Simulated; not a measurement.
Single-point calculation of C

C (R-3m, 10 atoms in the cell), computed with DFT PBEsol, scalar-relativistic, plane waves, PAW, PAW set soft_1, no spin polarisation.

The structure derives from an entry of the Crystallography Open Database.

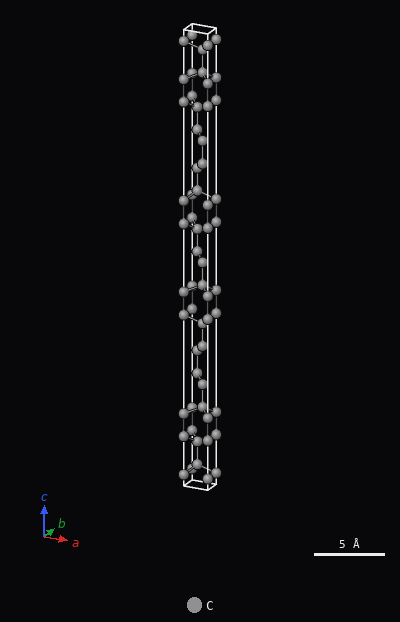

**Figure 1.** The structure as given in the input (ball-and-stick view of the cell 3 times as large as that of the calculation, set on its symmetry axes, seen slightly off an axis). An atom can appear more than once, as a periodic image.

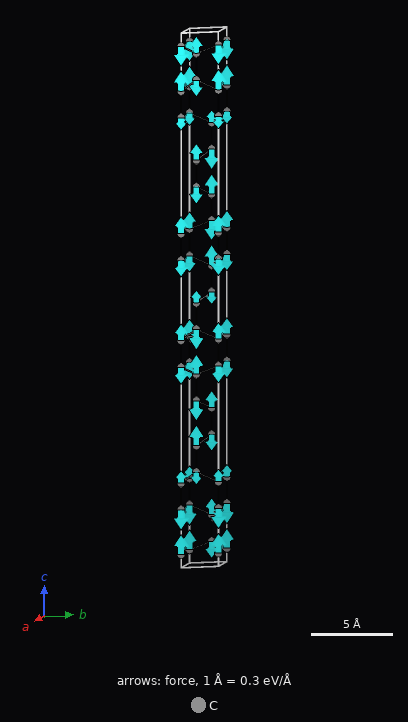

**Figure 2.** Forces on the atoms as teal arrows (ball-and-stick view of the cell 3 times as large as that of the calculation, set on its symmetry axes, seen slightly off an axis). The largest act on C3, C4 (0.40 eV/Å); C1, C2 (0.39 eV/Å); C7, C8 (0.33 eV/Å); C9, C10 (0.32 eV/Å), among others. Atoms are counted from 1 in the order of the input and aren't labelled in the picture. The geometry is not a stationary point of this energy.

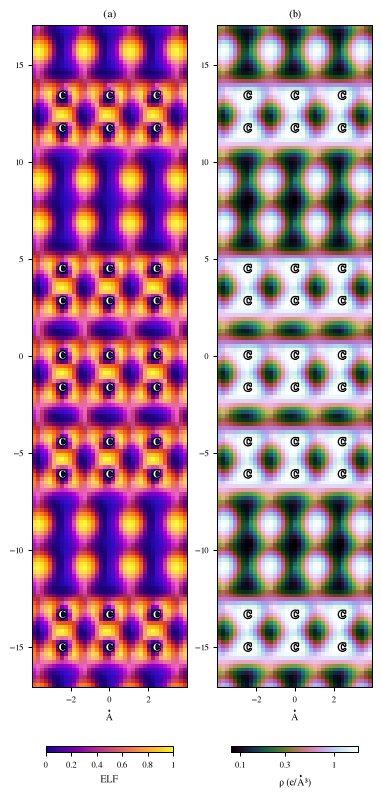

**Figure 3.** (a) electron localisation function; (b) valence pseudo-density on the (100) plane of the conventional cell. C–C (1.66 Å): the density is about 1.3 e/Å³ at the midpoint; the ELF peaks at about 0.95 between the atoms, which marks localised, shared-pair bonding. Away from the nuclei the density in this plane falls to 0.08 e/Å³ at its lowest. In a PAW calculation such maps are meaningful between the atoms, not at the nuclei.

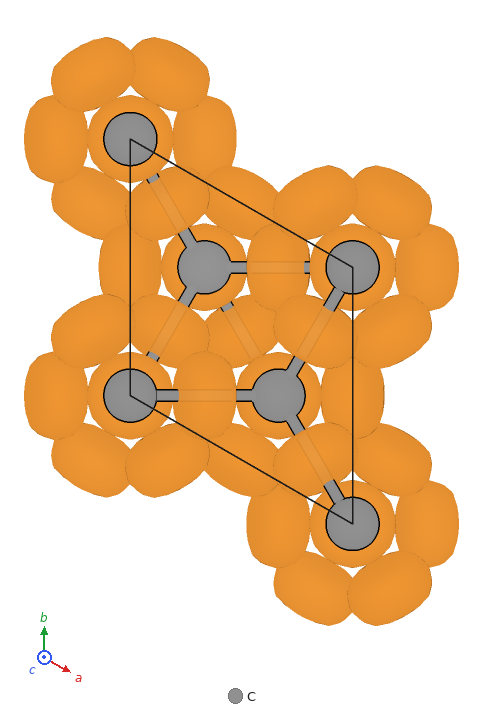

**Figure 4.** Isosurface of the ELF at 0.8 (orange), seen along the c axis. Core shells and regions of very low density are left out. Sticks mark near contacts. The outline is the cell set on symmetry axes. The ELF exceeds this value in 60 regions between bonded C–C atoms (shared pairs), counted in one cell of 30 atoms. Along the contacts the grid gives the following. C–C (1.66 Å): the ELF peaks at about 0.95 between the atoms, which marks a shared electron pair.

The input and output of the run follow.

### Input file
```yaml
crystal:
  lattice:
    - [1.2158, 0.7019424573, 11.1415]
    - [-1.2158, 0.7019424573, 11.1415]
    - [0.0, -1.4038849146, 11.1415]
  atoms:
    - { symbol: C, position: [0.0248220069, 0.0248220069, 0.0248220069] }
    - { symbol: C, position: [0.9751779931, 0.9751779931, 0.9751779931] }
    - { symbol: C, position: [0.1086877374, 0.1086877374, 0.1086877374] }
    - { symbol: C, position: [0.8913122626, 0.8913122626, 0.8913122626] }
    - { symbol: C, position: [0.1583652898, 0.1583652898, 0.1583652898] }
    - { symbol: C, position: [0.8416347102, 0.8416347102, 0.8416347102] }
    - { symbol: C, position: [0.3748635523, 0.3748635523, 0.3748635523] }
    - { symbol: C, position: [0.6251364477, 0.6251364477, 0.6251364477] }
    - { symbol: C, position: [0.4253181912, 0.4253181912, 0.4253181912] }
    - { symbol: C, position: [0.5746818088, 0.5746818088, 0.5746818088] }
basis:
  ecutwfc: 520.0
kpoints:
  mp_grid: { grid: [12, 12, 12] }
hamiltonian:
  xc: pbesol
  pseudopotentials: { kind: paw, paw: { folder: soft_1 } }
scf:
  occupations: { method: gaussian, width: 0.05 }
output:
  forces: true
  stress: true
  eigenvalues: true
  write_density: true
  write_potential: true
  elf: true
  volumetric_format: npy
```

Launch command:
```bash
dft run input.yaml --threads 2 --pin off --max-ram 4096MiB --backend cpu --events-out ev --progress --plain --runs-dir out
```

### Log
```
Warning: [file] the record states the generating functional pbe (its physics header spells it `PBE`), which answers neither for hamiltonian.xc's functional nor for the pbesol family's — results may be inconsistent (PPs are generated against a specific XC)
basis.fft_grid_basis auto: the FFT boxes are laid along the combinations [[1, -1, 0], [0, 1, 0], [0, -1, 1]] of the cell's own vectors, 2.432, 11.230 and 2.432 Å long. The dense box has 20×90×20 points. Along the cell's own vectors, as sized, it would have 90×90×90, 20.25 times as many. Of the 12 symmetry operations that the crystal satisfies within crystal.symmetry.tolerance (time reversal apart; of a slab, those that keep its plane) the dense box along the cell's own vectors carries 12, and the one as laid loses 8 of those. basis.fft_grid_basis: typed keeps the cell's own vectors: state it where this run's energies or levels are differenced outside the engine with another run's, or held beside a run that keeps those vectors. Those combinations have planes normal to reciprocal vector 3, as the cell's own vectors have. Each planar average written beside output.write_density, output.write_potential has a row for each plane of the box: 20. The volumetric files lie along those combinations, not along the cell's own vectors: a cube or XSF file states them, and fields.json those of NumPy files.
Engine: dft, aarch64-unknown-linux-gnu
Pseudopotentials: kind: paw
Pseudopotential: C, paw, valence charge 4, recommended cutoff 420 eV (normal), [file]
Functional definition: PBEsol
  exchange = pbesol_x
  correlation = pbesol_c
Crystal: 10 atoms, lattice volume = 57.050 Å³
Basis set: ecut = 520 eV, 1547 PW (Γ), FFT grids on a1−a2, a2, −a2+a3, exchange–correlation on 40×180×40 points (8 copies of the dense FFT grid, shifted against one another)
Bands: 30, of which v1, the nominal top of the filled ones, is band 20 counted from 1 (19 counted from 0)
Symmetry: 12 space group operations
Space group: R-3m (ITA 166), of the structure as read, at distance tolerance 3.8e-5 Å
k-points: 189 of 1728
Non-local potential: C, projectors of the file, l = 0: 2, l = 1: 2, l = 2: 1
PAW form: soft (Blöchl's): semilocal exchange-correlation on the pseudo side does not see the compensation charge
PAW frozen core: C, regenerated for the run's functional, and the local potential with it (the file was generated under x = pbe(κ = 0.804, μ = 0.2195149727645171), c = pbe(β = 0.06672455060314922))
PAW one-centre angular grid: C, 110 points (default); XC on 64 Gauss nodes
Initial density: superposition of atomic densities (chi_scale 0.1, normalization cell)
Initial wavefunctions: pseudopotential atomic-orbital guess
Functional: x = pbesol(κ = 0.804, μ = 0.12345679012345678), c = pbesol(β = 0.046)
SCF iter   1: F=—  HF=-2468.096893 eV  |F-HF|=—  |Δ(HF+E_count)|=         —  Δρ=1.38e-1  dr2=7.65e0  ethr=3.10e-3  ⟨swp⟩=6.2  Hψ=25729  notcnv=0  defer=50
preconditioner: auto → none  [insulator: Δε(μ)=3.170 eV  Ē_g=16.934 eV  σ=0.050 eV  W_gap=1.00  n_scr=8 (ndim 8)  ℏωp=31.1 eV  f_vac=0.000  D(μ)=0.00/eV (n_scr^D=0)  ε∞_Penn≈4.4]
SCF iter   2: F=—  HF=-2465.438150 eV  |F-HF|=—  |Δ(HF+E_count)|=    2.66e0  Δρ=5.60e-2  dr2=1.13e0  ethr=3.10e-3  ⟨swp⟩=2.8  Hψ=12661  notcnv=0  defer=734
SCF iter   3: F=—  HF=-2465.088449 eV  |F-HF|=—  |Δ(HF+E_count)|=   3.50e-1  Δρ=4.88e-3  dr2=4.63e-3  ethr=2.82e-3  ⟨swp⟩=2.4  Hψ=9478  notcnv=0  defer=734
SCF iter   4: F=—  HF=-2465.090012 eV  |F-HF|=—  |Δ(HF+E_count)|=   1.56e-3  Δρ=4.82e-4  dr2=2.93e-4  ethr=1.16e-5  ⟨swp⟩=2.5  Hψ=10171  notcnv=0  defer=727
SCF iter   5: F=—  HF=-2465.089944 eV  |F-HF|=—  |Δ(HF+E_count)|=   6.81e-5  Δρ=1.71e-4  dr2=1.20e-5  ethr=7.32e-7  ⟨swp⟩=2.0  Hψ=7316  notcnv=0  defer=727
SCF iter   6: F=—  HF=-2465.089941 eV  |F-HF|=—  |Δ(HF+E_count)|=   2.68e-6  Δρ=4.41e-5  dr2=3.39e-7  ethr=3.00e-8  ⟨swp⟩=2.2  Hψ=7943  notcnv=0  defer=727
SCF iter   7: F=-2465.089942 eV  HF=-2465.089942 eV  |F-HF|=7.57e-9  |Δ(HF+E_count)|=   3.96e-7  Δρ=6.88e-6  dr2=2.04e-8  ethr=2.50e-10  ⟨swp⟩=15.8  Hψ=41459  notcnv=0
SCF 1 converged in 7 iterations: F = -2465.089942 eV  dr2 = 2.04e-8
  greatest PAW one-centre occupation: 0.646 electrons in one spin orbital (limit 2), on the C atom at site 5 (counted from 0), in its partial waves of l = 0
SCF converged after 7 iterations
Free energy (F): -2465.089942 eV
Harris-Foulkes:  -2465.089942 eV  (|F-HF|=7.57e-9)
Internal energy: -2465.089942 eV  (E = F + TS)
E sigma→0 (E₀):  -2465.089942 eV
Fermi energy:    14.671780 eV
--- Per-component energies (eV) ---
  E_band       = 169.444435
  E_kinetic    = 896.006326
  E_local      = -562.850442  (includes V_loc(G=0)·N_el)
  E_nonlocal   = 230.653871
  E_hartree    = 134.994579
  E_xc         = -473.437593
  E_vxc        = -586.460244  (∫ρ·V_xc dr)
  E_paw        = -960.618398  (= ΣΔE_a)
  E_vpaw       = -77.893962  (= ΣTr[D̂ρ^β])
  E_aug_tail   = 0.000005  (compensation charges beyond the density's cutoff)
  E_ewald      = -1730.049294
  E_core_change = 0.211005  (= ΣΔE_core)
  E_smearing   = -0.000000  (= −TS)
  E_closure    = 0.000000  (closes the sum)
  Σ components = -2465.089942   (vs F -2465.089942, Δ=0.00e0)
--- Forces (eV/Å), atoms counted from 1 ---
  atom   1  C      0.00000000    -0.00000000     0.38726804
  atom   2  C      0.00000000     0.00000000    -0.38726804
  atom   3  C     -0.00000000    -0.00000000    -0.39958086
  atom   4  C      0.00000000     0.00000000     0.39958086
  atom   5  C      0.00000000     0.00000000     0.24339042
  atom   6  C     -0.00000000    -0.00000000    -0.24339042
  atom   7  C     -0.00000000     0.00000000    -0.33065286
  atom   8  C      0.00000000    -0.00000000     0.33065286
  atom   9  C      0.00000000    -0.00000000     0.32121704
  atom  10  C     -0.00000000     0.00000000    -0.32121704
  max |Σ_I F_I| component: 1.11e-16 eV/Å
--- Stress (GPa, compression-positive) ---
       38.005541      -0.000000      -0.000000
       -0.000000      38.005541      -0.000000
       -0.000000      -0.000000     -79.021247
  P = ⅓ Tr σ = -1.0034 GPa (-10.034 kbar)
--- Band table (eV; the first three rows and the last of 189) ---
  k-point 0: bands = ["-8.3109", "-7.4358", "-7.3495", "-4.9098", "-4.9029", "1.1941", "1.2381", "7.0013", "7.0697", "11.5448", "11.5448", "11.5628", "11.5628", "12.5268", "12.5268", "12.5829", "12.5829", "12.7548", "13.4068", "13.4068", "15.9361", "19.7655", "19.7655", "20.7969", "20.7969", "20.9055", "20.9088", "21.0376", "21.0376", "22.2429"]
  k-point 1: bands = ["-8.1255", "-7.2752", "-7.1432", "-4.8095", "-4.6563", "1.2641", "1.5152", "6.9669", "7.3334", "10.6027", "10.7353", "11.1176", "11.1853", "11.5699", "11.8532", "12.1372", "12.2664", "12.5634", "12.6307", "13.0758", "16.2896", "19.7177", "20.1963", "20.3834", "20.8439", "21.2456", "21.2904", "21.5234", "21.5721", "22.2390"]
  k-point 2: bands = ["-7.5708", "-6.7685", "-6.5526", "-4.3646", "-4.0647", "1.6609", "2.1419", "7.1266", "7.7940", "8.4503", "8.6922", "9.4505", "9.9921", "10.2056", "10.2996", "10.7091", "11.2869", "11.4642", "12.2427", "12.2883", "16.9333", "19.1505", "19.7938", "20.7401", "21.1468", "21.5371", "21.8520", "22.4353", "22.4814", "22.6720"]
  k-point 188: bands = ["-8.1045", "-8.0539", "-6.3186", "-6.2583", "-4.0061", "-0.1155", "3.8286", "3.9202", "10.3862", "10.3946", "11.4093", "11.4093", "11.9614", "11.9614", "11.9648", "11.9648", "13.1204", "13.1204", "13.1641", "13.1641", "18.1196", "18.1465", "20.0894", "20.0894", "20.1422", "20.1422", "21.5770", "21.5770", "21.9349", "21.9349"]
```

### Key numbers

```csv
quantity,value
outcome,converged
space group (tolerance 0.01 Å),R-3m (166)
electrons treated,40
free energy,−2465.0899 eV
Fermi energy,14.672 eV
gap on the k-point mesh,2.53 eV
pressure,−1.00 GPa
largest force (length of the vector),0.400 eV/Å
hardware,"2 threads of Arm Neoverse V1, 24 GiB of memory available, shared host"
wall time,22 s (CPU time 42 s)
peak memory,0.57 GiB
```

Warnings of the run: the PAW datasets were made with another functional.
